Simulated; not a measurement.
# Reflectivity of iridium

Iridium (Ir), space group Fm3̄m (No. 225), a = 3.832 Å. The response was computed with PBEsol, from independent transitions between the bands, on a mesh of 20 × 20 × 20 k-points with the bands interpolated in between. The carriers enter as a Drude term with a damping of 0.05 eV, which is set by hand.

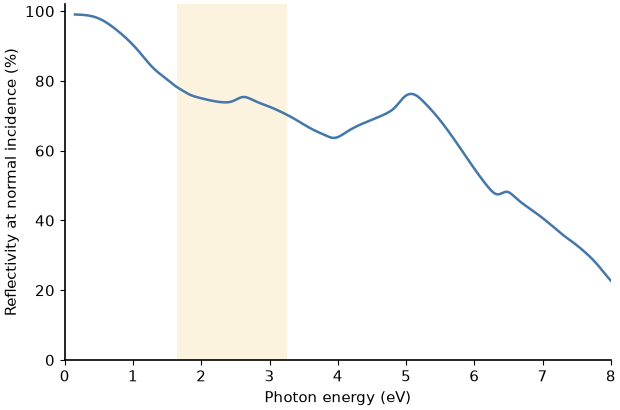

At 0.5 eV the metal reflects 98 % of the light. Within the visible range (shaded) the value runs between 70 and 78 %. Reflectivity falls under one half at 6.2 eV. The carriers alone would have a plasma energy of 10.7 eV; transitions between bands shape the curve as well.

Local fields are left out. Spin–orbit coupling, sizeable for Ir, isn't included.

The run (SCF, optical response and bands, PBEsol, Ir, 1 atom, k-mesh 13×13×13, cutoff 420 eV, dense mesh 20×20×20) took 11 s on 4 threads of Arm Neoverse V1, shared host.
